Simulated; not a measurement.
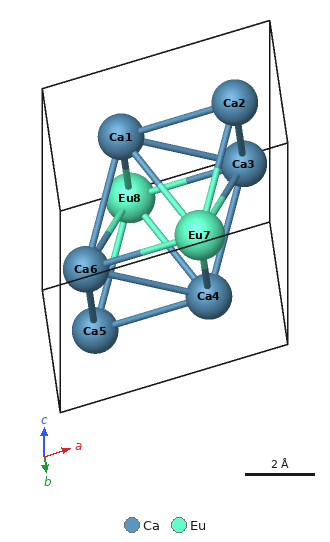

The structure as given in the input (ball-and-stick view of the cell of the calculation, seen at an oblique angle; atoms are numbered from 1 in the order of the input). An atom can appear more than once, as a periodic image. Near neighbours in the periodic cell (some may lie outside the picture): Ca has 8 Ca at 3.97 to 4.00 Å and 4 Eu at 3.98 to 4.00 Å; Eu has 12 Ca at 3.98 to 4.00 Å.

**Run report: Ca3Eu, single-point calculation**

Ca3Eu (P6₃/mmc, 8 atoms in the cell), computed with DFT PBEsol, scalar-relativistic, plane waves, PAW, spin-polarised.

The structure derives from a Materials Project entry. Figures and captions count atoms from 1; the log counts them from 0 in places.

Input:
```yaml
crystal:
  lattice:
    - [7.95118218, 0.0, 0.0]
    - [-3.97559109, 6.88592576, 0.0]
    - [0.0, 0.0, 6.55211608]
  atoms:
    - { symbol: Ca, position: [0.33309868, 0.16654934, 0.75] }
    - { symbol: Ca, position: [0.83345066, 0.16654934, 0.75] }
    - { symbol: Ca, position: [0.83345066, 0.66690132, 0.75] }
    - { symbol: Ca, position: [0.66690132, 0.83345066, 0.25] }
    - { symbol: Ca, position: [0.16654934, 0.83345066, 0.25] }
    - { symbol: Ca, position: [0.16654934, 0.33309868, 0.25] }
    - { symbol: Eu, position: [0.6666666667, 0.3333333333, 0.25], spin: 7.0 }
    - { symbol: Eu, position: [0.3333333333, 0.6666666667, 0.75], spin: 7.0 }
basis:
  ecutwfc: 420
kpoints:
  mp_grid: { grid: [3, 3, 4] }
hamiltonian:
  xc: pbesol
scf:
  occupations: { method: gaussian, width: 0.1 }
  lower_state_search: "off"
output:
  forces: true
  stress: true
  eigenvalues: true
  populations: true
  hubbard: { sites: [{ species: Eu, l: f }] }
magnetization:
  spin_polarized: true
```

Hardware: 8 threads of Arm Neoverse V2, 24 GiB of memory available, shared host.

Run as:
```bash
dft run input.yaml --threads 8 --pin off --max-ram 14336MiB --backend cpu --events-out ev --progress --plain --runs-dir out
```

What the program printed:
```
Eu: projections on atomic orbitals take those of the free atom [Kr 4d10] 4f7 5s2 5p6 5d0 6s2, of charge +0.00 (hamiltonian.pseudopotentials.projection_atoms); the dataset's partial waves leave at most 1.0e-3 of an orbital's norm unspanned inside its sphere
Engine: dft, aarch64-unknown-linux-gnu
Pseudopotentials: kind: paw
Pseudopotential: Ca, paw, valence charge 10, recommended cutoff 420 eV (normal), Ca.paw
Pseudopotential: Eu, paw, valence charge 17, recommended cutoff 420 eV (normal), Eu.paw
Functional definition: PBEsol
  exchange = pbesol_x
  correlation = pbesol_c
Crystal: 8 atoms, lattice volume = 358.737 Å³
Basis set: ecut = 420 eV, 6987 PW (Γ), exchange–correlation on 108×108×90 points (8 copies of the dense FFT grid, shifted against one another)
Bands: 65, of which v1, the nominal top of the filled ones, is band 47 counted from 1 (46 counted from 0)
Symmetry: 24 space group operations
Space group: P63/mmc (ITA 194), of the structure as read, at distance tolerance 7.1e-5 Å
Magnetic group: BNS 194.263 (UNI 1493), of the structure as read, at distance tolerance 7.1e-5 Å
k-points: 9 of 36
Non-local potential: Ca, projectors of the file, l = 0: 3, l = 1: 2, l = 2: 2
Non-local potential: Eu, projectors of the file, l = 0: 3, l = 1: 2, l = 2: 2, l = 3: 3
PAW form: soft (Blöchl's): semilocal exchange-correlation on the pseudo side does not see the compensation charge
PAW frozen core: Ca, regenerated for the run's functional, and the local potential with it (the file was generated under x = pbe(κ = 0.804, μ = 0.2195149727645171), c = pbe(β = 0.06672455060314922))
PAW frozen core: Eu, regenerated for the run's functional, and the local potential with it (the file was generated under x = pbe(κ = 0.804, μ = 0.2195149727645171), c = pbe(β = 0.06672455060314922))
PAW one-centre angular grid: Ca, 110 points (default); XC on 64 Gauss nodes
PAW one-centre angular grid: Eu, 590 points (default); XC on 64 Gauss nodes
Initial density: superposition of atomic densities (chi_scale 0.1, normalization cell)
Starting moments: Σ|m| = 14 μB on 2 of 8 sites
Initial wavefunctions: pseudopotential atomic-orbital guess
Functional: x = pbesol(κ = 0.804, μ = 0.12345679012345678), c = pbesol(β = 0.046)
SCF iter   1: F=—  HF=-28087.818788 eV  |F-HF|=—  |Δ(HF+E_count)|=         —  Δρ=1.55e-1 (↑1.55e-1 ↓1.13e-1)  dr2=9.07e0  dr2_m=5.86e1  M=16.911 μB ∫|m|=16.931 μB  β_m=1.00  ethr=3.10e-3  ⟨swp⟩=9.3  Hψ=5395  notcnv=0
preconditioner: auto → Kerker (q_TF=auto, 2.182 Å⁻¹)  [metal: Δε(μ)=0.026 eV  Ē_g=2.598 eV  σ=0.100 eV  W_gap=0.14  n_scr=70 (ndim 8)  ℏωp=10.7 eV  f_vac=0.000  D(μ)=10.16/eV (n_scr^D=70)]
spin=Collinear: Kerker preconditioning applied to the charge; magnetization (m = ρ↑ − ρ↓) channel mixes plain (no charge-response kernel on spin).
SCF iter   2: F=—  HF=-28072.664361 eV  |F-HF|=—  |Δ(HF+E_count)|=    1.52e1  Δρ=2.58e-2 (↑2.58e-2 ↓1.36e-2)  dr2=1.16e0  dr2_m=1.20e0  M=16.636 μB ∫|m|=16.643 μB  β_m=1.00  ethr=3.10e-3  ⟨swp⟩=6.1  Hψ=3470  notcnv=0  defer=32
SCF iter   3: F=—  HF=-28079.414592 eV  |F-HF|=—  |Δ(HF+E_count)|=    6.75e0  Δρ=5.46e-3 (↑5.46e-3 ↓2.80e-3)  dr2=2.43e-1  dr2_m=1.74e-2  M=16.460 μB ∫|m|=16.460 μB  β_m=0.30  ethr=1.23e-3  ⟨swp⟩=3.7  Hψ=2447  notcnv=0  defer=87
SCF iter   4: F=—  HF=-28084.474810 eV  |F-HF|=—  |Δ(HF+E_count)|=    5.06e0  Δρ=7.09e-3 (↑7.09e-3 ↓2.83e-3)  dr2=9.63e-2  dr2_m=7.22e-2  M=16.245 μB ∫|m|=16.250 μB  β_m=0.30  ethr=2.59e-4  ⟨swp⟩=3.6  Hψ=2434  notcnv=0  defer=87
SCF iter   5: F=—  HF=-28088.409402 eV  |F-HF|=—  |Δ(HF+E_count)|=    3.93e0  Δρ=6.33e-3 (↑6.33e-3 ↓4.29e-3)  dr2=3.13e-1  dr2_m=2.04e-2  M=16.357 μB ∫|m|=16.360 μB  β_m=1.00  ethr=1.02e-4  ⟨swp⟩=3.2  Hψ=2350  notcnv=0  defer=87
SCF iter   6: F=—  HF=-28089.832413 eV  |F-HF|=—  |Δ(HF+E_count)|=    1.42e0  Δρ=1.68e-3 (↑1.15e-3 ↓1.68e-3)  dr2=1.81e-2  dr2_m=1.14e-3  M=16.246 μB ∫|m|=16.250 μB  β_m=1.00  ethr=1.02e-4  ⟨swp⟩=2.6  Hψ=2148  notcnv=0  defer=87
SCF iter   7: F=—  HF=-28090.439433 eV  |F-HF|=—  |Δ(HF+E_count)|=   6.07e-1  Δρ=9.35e-4 (↑9.35e-4 ↓7.97e-4)  dr2=1.80e-3  dr2_m=2.34e-3  M=16.234 μB ∫|m|=16.238 μB  β_m=0.30  ethr=1.93e-5  ⟨swp⟩=2.0  Hψ=2065  notcnv=0  defer=87
Mixer restart at iter 7: flushing history
spin-set hold released at iteration 7 (site moments contracting): the magnetisation degrees of freedom join the quasi-Newton model from the next iteration; the mixer history was flushed
SCF iter   8: F=—  HF=-28090.653732 eV  |F-HF|=—  |Δ(HF+E_count)|=   2.14e-1  Δρ=8.65e-4 (↑4.31e-4 ↓8.65e-4)  dr2=2.22e-3  dr2_m=6.97e-4  M=16.252 μB ∫|m|=16.256 μB  β_m=0.65  ethr=1.91e-6  ⟨swp⟩=2.0  Hψ=1860  notcnv=0  defer=87
SCF iter   9: F=—  HF=-28090.941727 eV  |F-HF|=—  |Δ(HF+E_count)|=   2.88e-1  Δρ=2.44e-2 (↑2.44e-2 ↓7.74e-4)  dr2=2.33e0  dr2_m=5.01e-1  M=15.819 μB ∫|m|=15.836 μB  β_m=0.37  ethr=1.91e-6  ⟨swp⟩=4.1  Hψ=2923  notcnv=0  defer=87  recentre
SCF iter  10: F=—  HF=-28090.864136 eV  |F-HF|=—  |Δ(HF+E_count)|=   7.76e-2  Δρ=6.67e-4 (↑6.67e-4 ↓5.57e-4)  dr2=4.36e-3  dr2_m=2.54e-4  M=16.271 μB ∫|m|=16.273 μB  β_m=0.50  ethr=1.91e-6  ⟨swp⟩=3.7  Hψ=2661  notcnv=0  defer=87
SCF iter  11: F=—  HF=-28090.864159 eV  |F-HF|=—  |Δ(HF+E_count)|=   2.28e-5  Δρ=2.77e-4 (↑1.61e-4 ↓2.77e-4)  dr2=3.63e-4  dr2_m=9.84e-5  M=16.267 μB ∫|m|=16.269 μB  β_m=0.75  ethr=1.91e-6  ⟨swp⟩=1.6  Hψ=1514  notcnv=0  defer=87
SCF iter  12: F=—  HF=-28090.864281 eV  |F-HF|=—  |Δ(HF+E_count)|=   1.22e-4  Δρ=4.84e-5 (↑4.84e-5 ↓3.08e-5)  dr2=1.65e-6  dr2_m=4.90e-6  M=16.271 μB ∫|m|=16.273 μB  β_m=0.69  ethr=3.87e-7  ⟨swp⟩=2.1  Hψ=1775  notcnv=0  defer=87
SCF iter  13: F=—  HF=-28090.864495 eV  |F-HF|=—  |Δ(HF+E_count)|=   2.14e-4  Δρ=1.27e-4 (↑1.27e-4 ↓7.68e-6)  dr2=6.05e-5  dr2_m=1.30e-5  M=16.271 μB ∫|m|=16.273 μB  β_m=0.69  ethr=1.76e-9  ⟨swp⟩=3.3  Hψ=2208  notcnv=0  defer=87
SCF iter  14: F=—  HF=-28090.864494 eV  |F-HF|=—  |Δ(HF+E_count)|=   4.26e-7  Δρ=8.98e-5 (↑8.98e-5 ↓2.00e-6)  dr2=3.36e-5  dr2_m=6.51e-6  M=16.274 μB ∫|m|=16.275 μB  β_m=0.56  ethr=1.76e-9  ⟨swp⟩=2.1  Hψ=1830  notcnv=0  defer=87
SCF iter  15: F=—  HF=-28090.864492 eV  |F-HF|=—  |Δ(HF+E_count)|=   2.65e-6  Δρ=3.88e-5 (↑3.88e-5 ↓1.59e-6)  dr2=6.60e-6  dr2_m=1.22e-6  M=16.275 μB ∫|m|=16.277 μB  β_m=0.78  ethr=1.76e-9  ⟨swp⟩=2.1  Hψ=1831  notcnv=0  defer=87
iter 16 met the thresholds in force, and the SCF goes on: an eigenvalue changes by 1.24 meV, over its tolerance of 0.50 meV (output.eigenvalues, Limitations)
SCF iter  16: F=-28090.864491 eV  HF=-28090.864491 eV  |F-HF|=8.15e-8  |Δ(HF+E_count)|=   6.32e-7  Δρ=3.86e-6 (↑3.86e-6 ↓9.72e-7)  dr2=8.73e-8  dr2_m=1.18e-8  M=16.277 μB ∫|m|=16.278 μB  β_m=0.89  ethr=1.06e-10  ⟨swp⟩=23.1  Hψ=8834  notcnv=0
SCF iter  17: F=-28090.864491 eV  HF=-28090.864491 eV  |F-HF|=1.65e-9  |Δ(HF+E_count)|=   4.60e-9  Δρ=4.52e-7 (↑3.94e-7 ↓4.52e-7)  dr2=4.65e-9  dr2_m=2.38e-10  M=16.277 μB ∫|m|=16.278 μB  ethr=9.29e-11  ⟨swp⟩=2.4  Hψ=3173  notcnv=0
SCF 1 converged in 17 iterations: F = -28090.864491 eV  dr2 = 4.65e-9
  greatest PAW one-centre occupation: 1.001 electrons in one spin orbital (limit 2), on the Eu atom at site 7 (counted from 0), in its partial waves of l = 0
```

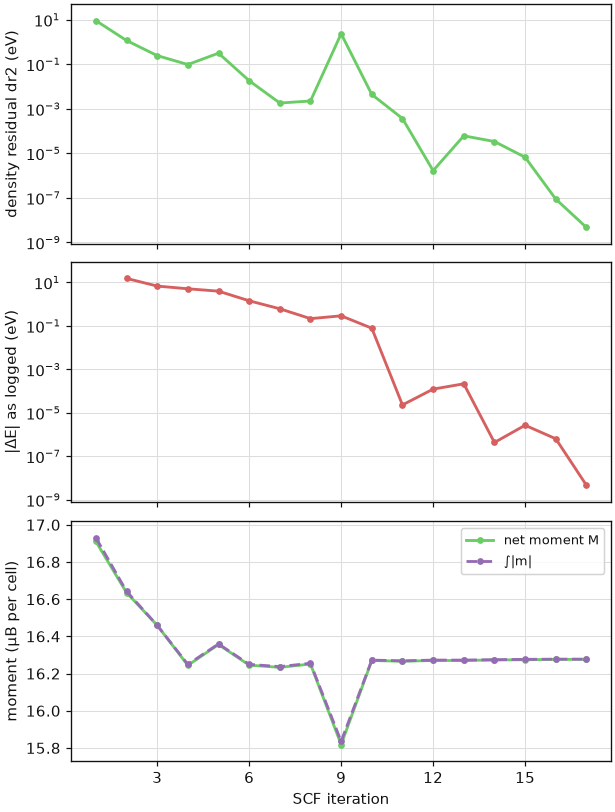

Convergence of the self-consistent field: density residual dr2, size of the energy change and magnetic moment against the SCF iteration. The residual falls unevenly and jumps up by a factor of two or more 3 times on the way down. The net moment goes from 16.9 to 16.3 μB per cell.

```
SCF converged after 17 iterations
an eigenvalue changed by more than its tolerance at an iteration that met the thresholds in force, so the SCF went on 1 time: the last check found none over its tolerance
Magnetization: 16.2765 μB (55.1383 up, 38.8617 down)
Absolute magnetization: 16.2780 μB (∫|ρ↑−ρ↓|, with the PAW one-centre terms)
Spin contamination: 0.0592 ħ² per cell (⟨S²⟩ above its minimum at these occupations)
Per-site moments (μB) at R_I (Å): [(0.13188522918229512, 1.6387768788079282), (0.13188522918229095, 1.6387768788079282), (0.13188522918228684, 1.6387768788079282), (0.13188522918229273, 1.6387768788079282), (0.1318852291822914, 1.6387768788079282), (0.13188522918228823, 1.6387768788079282), (7.1292410709758105, 1.6399314603106812), (7.129241070975807, 1.639931460310681)]
Free energy (F): -28090.864491 eV
Harris-Foulkes:  -28090.864491 eV  (|F-HF|=1.65e-9)
Internal energy: -28090.814069 eV  (E = F + TS)
E sigma→0 (E₀):  -28090.839280 eV
Entropy (-TS):   -0.050422 eV (-6.303 meV/atom)
Fermi energy:    5.457040 eV
--- Per-component energies (eV) ---
  E_band       = -1235.357475
  E_kinetic    = 2345.623686
  E_local      = -10045.156088  (includes V_loc(G=0)·N_el)
  E_nonlocal   = 1346.692022
  E_hartree    = 3682.599628
  E_xc         = -1151.201187
  E_vxc        = -1405.742429  (∫ρ·V_xc dr)
  E_paw        = -17598.501734  (= ΣΔE_a)
  E_vpaw       = -841.971779  (= ΣTr[D̂ρ^β])
  E_aug_tail   = -0.000035  (compensation charges beyond the density's cutoff)
  E_ewald      = -6672.756790
  E_core_change = 1.886428  (= ΣΔE_core)
  E_smearing   = -0.050422  (= −TS)
  E_closure    = 0.000000  (closes the sum)
  Σ components = -28090.864491   (vs F -28090.864491, Δ=0.00e0)
--- Forces (eV/Å), atoms counted from 1 ---
  atom   1  Ca     0.03255198     0.01879390     0.00000000
  atom   2  Ca    -0.03255198     0.01879390     0.00000000
  atom   3  Ca     0.00000000    -0.03758779     0.00000000
  atom   4  Ca    -0.03255198    -0.01879390     0.00000000
  atom   5  Ca     0.03255198    -0.01879390     0.00000000
  atom   6  Ca     0.00000000     0.03758779     0.00000000
  atom   7  Eu     0.00000000    -0.00000000     0.00000000
  atom   8  Eu     0.00000000     0.00000000     0.00000000
  max |Σ_I F_I| component: 7.52e-18 eV/Å
--- Stress (GPa, compression-positive) ---
       -1.569634       0.000000       0.000000
        0.000000      -1.569634       0.000000
        0.000000       0.000000      -1.364565
  P = ⅓ Tr σ = -1.5013 GPa (-15.013 kbar)
--- Band table (eV; the first three rows and the last of 18) ---
  k-point 0 ↑: bands = ["-36.5042", "-36.4972", "-36.4968", "-36.4968", "-36.4935", "-36.4935", "-36.1573", "-36.1571", "-17.6197", "-17.6033", "-17.5960", "-17.5887", "-17.5887", "-17.5833", "-17.5833", "-17.5665", "-17.5665", "-17.5566", "-17.5316", "-17.5308", "-17.5308", "-17.5304", "-17.5304", "-17.5291", "-17.5291", "-17.5209", "-14.9357", "-14.9357", "-14.9334", "-14.9334", "-14.9253", "-14.9230", "1.3304", "4.0860", "4.1415", "4.1415", "4.2628", "4.6417", "4.6733", "4.6733", "5.0012", "5.0459", "5.0498", "5.0498", "5.0573", "5.0597", "5.0597", "5.0618", "5.0618", "5.0868", "5.0868", "5.0870", "5.0875", "5.1115", "5.2860", "5.2860", "5.3113", "5.5665", "5.6271", "5.6271", "5.7584", "6.4858", "6.4858", "6.9525", "7.1356"]
  k-point 1 ↑: bands = ["-36.5032", "-36.4982", "-36.4963", "-36.4963", "-36.4940", "-36.4940", "-36.1573", "-36.1572", "-17.6189", "-17.6099", "-17.5961", "-17.5961", "-17.5890", "-17.5890", "-17.5807", "-17.5529", "-17.5529", "-17.5529", "-17.5353", "-17.5335", "-17.5335", "-17.5308", "-17.5308", "-17.5302", "-17.5267", "-17.5267", "-14.9351", "-14.9351", "-14.9335", "-14.9335", "-14.9254", "-14.9238", "1.5940", "3.3828", "4.2208", "4.2208", "4.3747", "4.6019", "4.6019", "4.7057", "5.0470", "5.0511", "5.0511", "5.0550", "5.0579", "5.0584", "5.0590", "5.0590", "5.0606", "5.0606", "5.0702", "5.0781", "5.0781", "5.1033", "5.3468", "5.3468", "5.6337", "5.6337", "5.6379", "5.6682", "5.8622", "6.4793", "6.4793", "6.6393", "7.0228"]
  k-point 2 ↑: bands = ["-36.5007", "-36.5007", "-36.4951", "-36.4951", "-36.4951", "-36.4951", "-36.1573", "-36.1573", "-17.6157", "-17.6157", "-17.5973", "-17.5973", "-17.5973", "-17.5973", "-17.5541", "-17.5541", "-17.5441", "-17.5441", "-17.5378", "-17.5378", "-17.5378", "-17.5378", "-17.5296", "-17.5296", "-17.5296", "-17.5296", "-14.9342", "-14.9342", "-14.9342", "-14.9342", "-14.9251", "-14.9251", "2.3355", "2.3355", "4.4152", "4.4152", "4.4152", "4.4152", "4.7295", "4.7295", "5.0114", "5.0114", "5.0505", "5.0505", "5.0544", "5.0544", "5.0544", "5.0544", "5.0661", "5.0661", "5.0661", "5.0661", "5.0799", "5.0799", "5.5081", "5.5081", "5.5081", "5.5081", "5.6161", "5.6161", "6.4302", "6.4302", "6.7039", "6.7039", "6.7039"]
  k-point 8 ↓: bands = ["-36.4537", "-36.4537", "-36.4536", "-36.4536", "-36.4509", "-36.4509", "-33.0240", "-33.0240", "-17.5460", "-17.5460", "-17.5456", "-17.5456", "-17.5369", "-17.5369", "-17.5177", "-17.5177", "-17.5061", "-17.5061", "-17.5040", "-17.5040", "-17.4962", "-17.4962", "-17.4863", "-17.4863", "-17.4808", "-17.4808", "-12.5621", "-12.5621", "-12.5613", "-12.5613", "-12.5498", "-12.5498", "3.6342", "3.6342", "3.8438", "3.8438", "3.8942", "3.8942", "5.7984", "5.7984", "6.0377", "6.0377", "6.0514", "6.0514", "6.5955", "6.5955", "6.6019", "6.6019", "6.7436", "6.7436", "7.0669", "7.0669", "7.0914", "7.0914", "7.2682", "7.2682", "8.1502", "8.1502", "8.2037", "8.2037", "8.2330", "8.2330", "8.3457", "8.3457", "8.9663"]
--- Löwdin populations: 8 sites ---
  site symbol       q [e]    m [muB]
     0     Ca      9.1861     0.0092
     1     Ca      9.1861     0.0092
     2     Ca      9.1861     0.0092
     3     Ca      9.1861     0.0092
     4     Ca      9.1861     0.0092
     5     Ca      9.1861     0.0092
     6     Eu     18.1763     7.6726
     7     Eu     18.1763     7.6726
  spilling = 0.026924 (of n_electrons = 94.000000)
--- Occupation matrices: 2 shells (Löwdin-built; ε = 2.00e-2, provisional) ---
  Eu6 f_4F: site group D3h (-6m2)
  Eu6 f_4F up     Tr n = 6.9155  λ = 0.975 0.976 0.988 0.988 0.995 0.995 0.997  [7× z3 0.14 E''(0.29)]
  Eu6 f_4F dn     Tr n = 0.0028  λ = 0.000 0.000 0.000 0.000 0.000 0.000 0.000  [7× z3 0.14 E''(0.29)]
  Eu7 f_4F: site group D3h (-6m2)
  Eu7 f_4F up     Tr n = 6.9155  λ = 0.975 0.976 0.988 0.988 0.995 0.995 0.997  [7× z3 0.14 E''(0.29)]
  Eu7 f_4F dn     Tr n = 0.0028  λ = 0.000 0.000 0.000 0.000 0.000 0.000 0.000  [7× z3 0.14 E''(0.29)]
  Tr n, λ and their labels are of the run-group-symmetrised matrices; stabiliser: 24 of 48 elements of G0×{1,Θ} (closed), max defect 4.1e-15 at τ = 4.2e-3
```

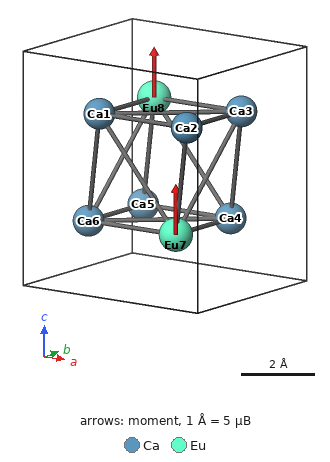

Magnetic moments of the sites as red arrows (ball-and-stick view of the cell of the calculation, seen slightly off an axis; atoms are numbered from 1 in the order of the input); small moments hardly show. The run is collinear, so the axis drawn is arbitrary. Site moments: Eu7, Eu8 (7.13 μB); all 6 Ca atoms (0.13 μB). They are counted near the atoms and needn't add up to the moment of the cell.

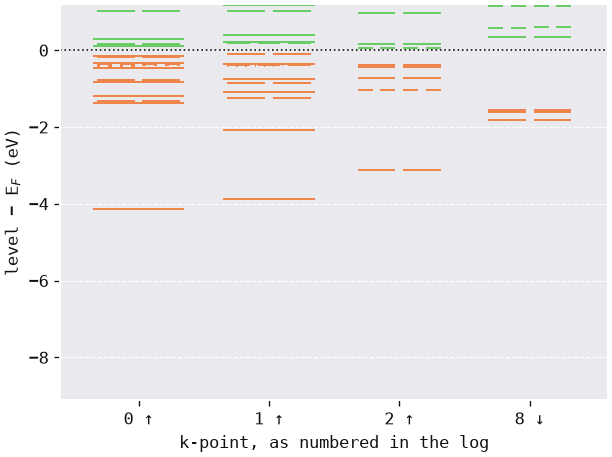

Kohn–Sham levels near the Fermi level (dotted) at the few k-points that the log prints; levels within 0.02 eV of each other stand side by side. The system is metallic on the full mesh.

Results in brief:

```csv
quantity,value
outcome,converged
space group (tolerance 0.01 Å),P6₃/mmc (194)
electrons treated,94
free energy,−28090.8645 eV
Fermi energy,5.457 eV
gap on the k-point mesh,none (metallic)
net moment of the cell,16.28 μB
integrated absolute moment,16.28 μB
pressure,−1.50 GPa
largest force (length of the vector),0.038 eV/Å
wall time,9.7 s (CPU time 68 s)
peak memory,1.4 GiB
```

Notes:

The electronic state found may not be the lowest one.
